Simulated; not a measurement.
**C₆H₆: one molecule under many settings**

How do the results and run time of C₆H₆ respond when the settings are drawn wide?

Method: the settings change from run to run; program: unnamed code, Gaussian basis.

## (1) The molecule

An earlier PBE0-D4 in a triple-zeta def2 set relaxation fixed the geometry.

SMILES `CC#CC#CC`, 12 atoms, charge 0, spin multiplicity 1.

Atoms are counted from 1 here; the program's logs count them from 0.

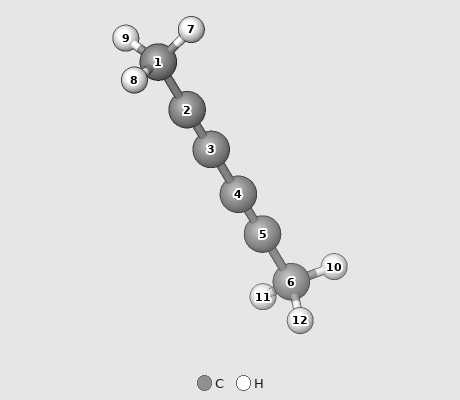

The structure; carbon grey, hydrogen white; atoms are numbered from 1 in the order of the file.

## (2) PBEsol/cc-pVTZ

Set apart from the defaults: coordinates scaled by 0.96.

The input, in.yaml:

```yaml
crystal:
  periodic: [false, false, false]
  atoms:
    - {symbol: C, position_ang: [-0.740188, -1.720931, 2.596953]}
    - {symbol: C, position_ang: [-0.419229, -0.974120, 1.471831]}
    - {symbol: C, position_ang: [-0.151073, -0.350388, 0.531609]}
    - {symbol: C, position_ang: [0.151366, 0.352648, -0.530026]}
    - {symbol: C, position_ang: [0.419408, 0.975419, -1.470918]}
    - {symbol: C, position_ang: [0.740121, 1.720433, -2.597300]}
    - {symbol: H, position_ang: [0.069315, -2.319242, 2.894281]}
    - {symbol: H, position_ang: [-1.556696, -2.352846, 2.408084]}
    - {symbol: H, position_ang: [-0.993852, -1.097309, 3.402197]}
    - {symbol: H, position_ang: [1.777332, 1.863785, -2.670220]}
    - {symbol: H, position_ang: [0.284897, 2.665625, -2.564846]}
    - {symbol: H, position_ang: [0.418599, 1.236898, -3.471653]}
basis:
  gaussian: {orbitals: cc-pVTZ}
hamiltonian: {xc: {name: PBEsol}}
```

On the command line:

```console
dft run in.yaml --threads 4 --pin off --events-out ev --progress --plain --max-ram 10444MiB
```

The program printed:

```text
Functional definition: PBEsol
  name "PBEsol"
  cite "Perdew et al., Phys. Rev. Lett. 100, 136406 (2008) doi:10.1103/PhysRevLett.100.136406"
  cite "Perdew, Burke & Ernzerhof, Phys. Rev. Lett. 77, 3865 (1996) doi:10.1103/PhysRevLett.77.3865"
  parent pbesol
  exchange = pbesol_x
  correlation = pbesol_c
1344 factors; their error is unknown
mean field evaluation 1: about -6264.3599 eV, gradient 8.8e1 eV
mean field evaluation 2: about -6257.5125 eV, gradient 9.7e1 eV
mean field evaluation 4: about -6281.7226 eV, gradient 1.4e1 eV
mean field evaluation 8: about -6282.1339 eV, gradient 1.7e-1 eV
mean field evaluation 16: about -6282.1096 eV, gradient 1.4e-4 eV
mean field -6282.10956256 eV, -230.8632682574 hartree, gradient 3.6e-5 eV, S^2 0.000000; 0 other end points of the search recorded, 0 dependent functions left out
reference -6282.10960238 eV, -230.8632697207 hartree; 21, 21 occupied and 243, 243 virtual orbitals, 1344 factors
Total energy: -6282.10960238 eV, -230.8632697207 hartree
```

It took 1.9 s on 4 threads of Intel Xeon Platinum 8259CL at 2.50GHz, shared host; peak memory 0.53 GiB.

## (3) PBE-QIDH/x2c-TZVPPall

Set apart from the defaults: relativity set to none.

The input, in.yaml:

```yaml
crystal:
  periodic: [false, false, false]
  atoms:
    - {symbol: C, position_ang: [-0.771029, -1.792637, 2.705159]}
    - {symbol: C, position_ang: [-0.436697, -1.014708, 1.533158]}
    - {symbol: C, position_ang: [-0.157368, -0.364987, 0.553759]}
    - {symbol: C, position_ang: [0.157673, 0.367341, -0.552110]}
    - {symbol: C, position_ang: [0.436883, 1.016061, -1.532206]}
    - {symbol: C, position_ang: [0.770960, 1.792118, -2.705521]}
    - {symbol: H, position_ang: [0.072203, -2.415877, 3.014876]}
    - {symbol: H, position_ang: [-1.621559, -2.450882, 2.508421]}
    - {symbol: H, position_ang: [-1.035262, -1.143030, 3.543955]}
    - {symbol: H, position_ang: [1.851387, 1.941443, -2.781480]}
    - {symbol: H, position_ang: [0.296767, 2.776693, -2.671714]}
    - {symbol: H, position_ang: [0.436041, 1.288436, -3.616305]}
basis:
  gaussian: {orbitals: x2c-TZVPPall}
hamiltonian: {xc: {name: PBE-QIDH}, pseudopotentials: {relativity: none}}
output: {forces: true}
```

Launched as before.

The program printed (excerpt; [...] marks lines left out):

```text
Functional definition: PBE-QIDH
  name "PBE-QIDH"
  cite "Brémond, Sancho-García, Pérez-Jiménez & Adamo, J. Chem. Phys. 141, 031101 (2014) doi:10.1063/1.4890314"
  cite "Perdew, Burke & Ernzerhof, Phys. Rev. Lett. 77, 3865 (1996) doi:10.1103/PhysRevLett.77.3865"
[...]
1612 factors; integrals over basis functions are off by at most 1.1e-3 eV
[...]
mean field -6300.15827935 eV, -231.5265463656 hartree, gradient 2.1e-6 eV, S^2 0.000000; 0 other end points of the search recorded, 0 dependent functions left out
6 core orbitals not correlated: weight in the atoms' cores, before any rotation towards them, 1.000 or more for the frozen orbitals, at most 0.000 for the correlated occupied ones
reference -6300.15829369 eV, -231.5265468924 hartree; 15, 15 occupied and 249, 249 virtual orbitals, 1612 factors
second order -29.16603352 eV of doubles, -0.00000000 eV of singles
[...]
WARN: the results are in doubt because the basis set is contracted for relativity, which is off
[...]
Atom 2 at    -0.157368    -0.364987     0.553759 Å, force    -0.034219    -0.079985     0.117615 eV/Å
Atom 3 at     0.157673     0.367341    -0.552110 Å, force     0.034157     0.079305    -0.118063 eV/Å
Atom 4 at     0.436883     1.016061    -1.532206 Å, force    -0.014224    -0.032920     0.049007 eV/Å
Atom 5 at     0.770960     1.792118    -2.705521 Å, force     0.073241     0.170262    -0.256873 eV/Å
Atom 6 at     0.072203    -2.415877     3.014876 Å, force    -0.151656     0.126065    -0.073328 eV/Å
Atom 7 at    -1.621559    -2.450882     2.508421 Å, force     0.162111     0.132546     0.020553 eV/Å
Atom 8 at    -1.035262    -1.143030     3.543955 Å, force     0.053528    -0.109600    -0.171404 eV/Å
Atom 9 at     1.851387     1.941443    -2.781480 Å, force    -0.204673    -0.038232     0.030101 eV/Å
Atom 10 at     0.296767     2.776693    -2.671714 Å, force     0.083252    -0.192977     0.009795 eV/Å
Atom 11 at     0.436041     1.288436    -3.616305 Å, force     0.057518     0.082781     0.184697 eV/Å
Dipole moment:    -0.000068    -0.000508    -0.000355 e Å
In doubt: the basis set is contracted for relativity, which is off
```

Wall time 16 s (4 threads of Intel Xeon Platinum 8259CL at 2.50GHz, shared host); peak memory 0.89 GiB.

Largest force 0.317 eV/Å, dipole 0.00 D. The log holds a warning on this run.

## (4) rPW86-PBE/cc-pVTZ-DK

This run has charge -1, multiplicity 2, coordinates scaled by 1.05, the search for lower states set to light.

The input, in.yaml:

```yaml
crystal:
  periodic: [false, false, false]
  atoms:
    - {symbol: C, position_ang: [-0.809581, -1.882269, 2.840417]}
    - {symbol: C, position_ang: [-0.458532, -1.065444, 1.609815]}
    - {symbol: C, position_ang: [-0.165236, -0.383236, 0.581447]}
    - {symbol: C, position_ang: [0.165557, 0.385708, -0.579716]}
    - {symbol: C, position_ang: [0.458727, 1.066864, -1.608817]}
    - {symbol: C, position_ang: [0.809508, 1.881724, -2.840797]}
    - {symbol: H, position_ang: [0.075813, -2.536671, 3.165620]}
    - {symbol: H, position_ang: [-1.702637, -2.573426, 2.633842]}
    - {symbol: H, position_ang: [-1.087025, -1.200182, 3.721153]}
    - {symbol: H, position_ang: [1.943956, 2.038515, -2.920554]}
    - {symbol: H, position_ang: [0.311606, 2.915527, -2.805300]}
    - {symbol: H, position_ang: [0.457843, 1.352857, -3.797120]}
basis:
  gaussian: {orbitals: cc-pVTZ-DK}
total_charge: -1
magnetization: {spin_polarized: true, initial_magnetization: 1}
hamiltonian: {xc: {name: rPW86-PBE}}
scf: {lower_state_search: light}
```

The command is unchanged.

The program printed (excerpt; [...] marks lines left out):

```text
Functional definition: rPW86-PBE
  name "rPW86-PBE"
  cite "Murray, Lee & Langreth, J. Chem. Theory Comput. 5, 2754 (2009) doi:10.1021/ct900365q"
  cite "Perdew, Burke & Ernzerhof, Phys. Rev. Lett. 77, 3865 (1996) doi:10.1103/PhysRevLett.77.3865"
  parent pbe
[...]
1350 factors; their error is unknown
[...]
mean field -6334.53249393 eV, -232.7897754515 hartree, gradient 7.9e-6 eV, S^2 0.753162; 10 other end points of the search recorded, 0 dependent functions left out
reference -6334.53263484 eV, -232.7897806299 hartree; 22, 21 occupied and 242, 243 virtual orbitals, 1350 factors
Total energy: -6334.53263484 eV, -232.7897806299 hartree
Relativity: scalar
```

Wall time 3.6 min (4 threads of Intel Xeon Platinum 8259CL at 2.50GHz, shared host); peak memory 0.94 GiB.

⟨S²⟩ 0.753.

## (5) revPBE0/def2-TZVP

Set apart from the defaults: unrestricted orbitals, a point charge of -1.00 e beside it, D3(BJ) with three-body dispersion, high accuracy.

The input, in.yaml:

```yaml
crystal:
  periodic: [false, false, false]
  atoms:
    - {symbol: C, position_ang: [-0.771029, -1.792637, 2.705159]}
    - {symbol: C, position_ang: [-0.436697, -1.014708, 1.533158]}
    - {symbol: C, position_ang: [-0.157368, -0.364987, 0.553759]}
    - {symbol: C, position_ang: [0.157673, 0.367341, -0.552110]}
    - {symbol: C, position_ang: [0.436883, 1.016061, -1.532206]}
    - {symbol: C, position_ang: [0.770960, 1.792118, -2.705521]}
    - {symbol: H, position_ang: [0.072203, -2.415877, 3.014876]}
    - {symbol: H, position_ang: [-1.621559, -2.450882, 2.508421]}
    - {symbol: H, position_ang: [-1.035262, -1.143030, 3.543955]}
    - {symbol: H, position_ang: [1.851387, 1.941443, -2.781480]}
    - {symbol: H, position_ang: [0.296767, 2.776693, -2.671714]}
    - {symbol: H, position_ang: [0.436041, 1.288436, -3.616305]}
basis:
  gaussian: {orbitals: def2-TZVP, point_charges: [{charge: -1.00, position_ang: [5.813, -0.180, -0.047]}]}
magnetization: {spin_polarized: true, initial_magnetization: 0}
hamiltonian: {xc: {name: revPBE0}, dispersion: d3bjatm}
accuracy: high
output: {forces: true}
```

Launched as before.

The program printed (excerpt; [...] marks lines left out):

```text
Functional definition: revPBE0
  name "revPBE0"
  cite "Zhang & Yang, Phys. Rev. Lett. 80, 890 (1998) doi:10.1103/PhysRevLett.80.890"
  cite "Adamo & Barone, J. Chem. Phys. 110, 6158 (1999) doi:10.1063/1.478522"
  cite "Perdew, Burke & Ernzerhof, Phys. Rev. Lett. 77, 3865 (1996) doi:10.1103/PhysRevLett.77.3865"
[...]
3808 factors; integrals over basis functions are off by at most 3.3e-8 eV
[...]
mean field -6316.14359890 eV, -232.1139960236 hartree, gradient 2.2e-8 eV, S^2 0.000000; 0 other end points of the search recorded, 0 dependent functions left out
[...]
reference -6316.14360299 eV, -232.1139961740 hartree; 21, 21 occupied and 201, 201 virtual orbitals, 3808 factors
Total energy: -6316.60750435 eV, -232.1310442346 hartree
Atom 0 at    -0.771029    -1.792637     2.705159 Å, force     0.003480    -0.066765     0.084119 eV/Å
[...]
Atom 2 at    -0.157368    -0.364987     0.553759 Å, force     0.003199     0.000976    -0.004591 eV/Å
Atom 3 at     0.157673     0.367341    -0.552110 Å, force    -0.013561     0.016629    -0.022274 eV/Å
Atom 4 at     0.436883     1.016061    -1.532206 Å, force    -0.053862     0.002115    -0.000610 eV/Å
Atom 5 at     0.770960     1.792118    -2.705521 Å, force     0.084904     0.063956    -0.085511 eV/Å
Atom 6 at     0.072203    -2.415877     3.014876 Å, force     0.031314     0.001286     0.000405 eV/Å
Atom 7 at    -1.621559    -2.450882     2.508421 Å, force    -0.033049    -0.028393     0.000342 eV/Å
Atom 8 at    -1.035262    -1.143030     3.543955 Å, force     0.000061     0.015591     0.031385 eV/Å
Atom 9 at     1.851387     1.941443    -2.781480 Å, force     0.029460    -0.041214     0.047517 eV/Å
Atom 10 at     0.296767     2.776693    -2.671714 Å, force    -0.022040     0.030991     0.010797 eV/Å
Atom 11 at     0.436041     1.288436    -3.616305 Å, force    -0.007187    -0.025404    -0.020385 eV/Å
Dipole moment:     0.165888     0.025447    -0.047640 e Å
```

It took 23 s on 4 threads of Intel Xeon Platinum 8259CL at 2.50GHz, shared host; peak memory 1.4 GiB.

Largest force 0.136 eV/Å, dipole 0.84 D, ⟨S²⟩ 0.000.

## (6) B2PLYP/aug-cc-pVTZ

Set apart from the defaults: unrestricted orbitals.

Changes to in.yaml since step 5:

```diff
@@ -16,6 +16,4 @@
 basis:
-  gaussian: {orbitals: def2-TZVP, point_charges: [{charge: -1.00, position_ang: [5.813, -0.180, -0.047]}]}
+  gaussian: {orbitals: aug-cc-pVTZ}
 magnetization: {spin_polarized: true, initial_magnetization: 0}
-hamiltonian: {xc: {name: revPBE0}, dispersion: d3bjatm}
-accuracy: high
-output: {forces: true}
+hamiltonian: {xc: {name: B2PLYP}}
```

Same command.

The program printed (excerpt; [...] marks lines left out):

```text
Functional definition: B2PLYP
  name "B2PLYP"
  cite "Grimme, J. Chem. Phys. 124, 034108 (2006) doi:10.1063/1.2148954"
  cite "Becke, Phys. Rev. A 38, 3098 (1988) doi:10.1103/PhysRevA.38.3098"
  cite "Lee, Yang & Parr, Phys. Rev. B 37, 785 (1988) doi:10.1103/PhysRevB.37.785"
[...]
2388 factors; integrals over basis functions are off by at most 1.1e-3 eV
[...]
mean field -6304.74954973 eV, -231.6952724397 hartree, gradient 1.5e-6 eV, S^2 0.000000; 2 other end points of the search recorded, 0 dependent functions left out
6 core orbitals not correlated: weight in the atoms' cores, before any rotation towards them, 1.000 or more for the frozen orbitals, at most 0.000 for the correlated occupied ones
reference -6304.74977922 eV, -231.6952808734 hartree; 15, 15 occupied and 393, 393 virtual orbitals, 2388 factors
second order -32.10863748 eV of doubles, -0.00000000 eV of singles
Total energy: -6313.41911134 eV, -232.0138729525 hartree
```

Run time: 49 s. Hardware: 4 threads of Intel Xeon Platinum 8259CL at 2.50GHz, shared host; peak memory 1.9 GiB.

⟨S²⟩ 0.000.

(Part 1 of 2 ends here.)
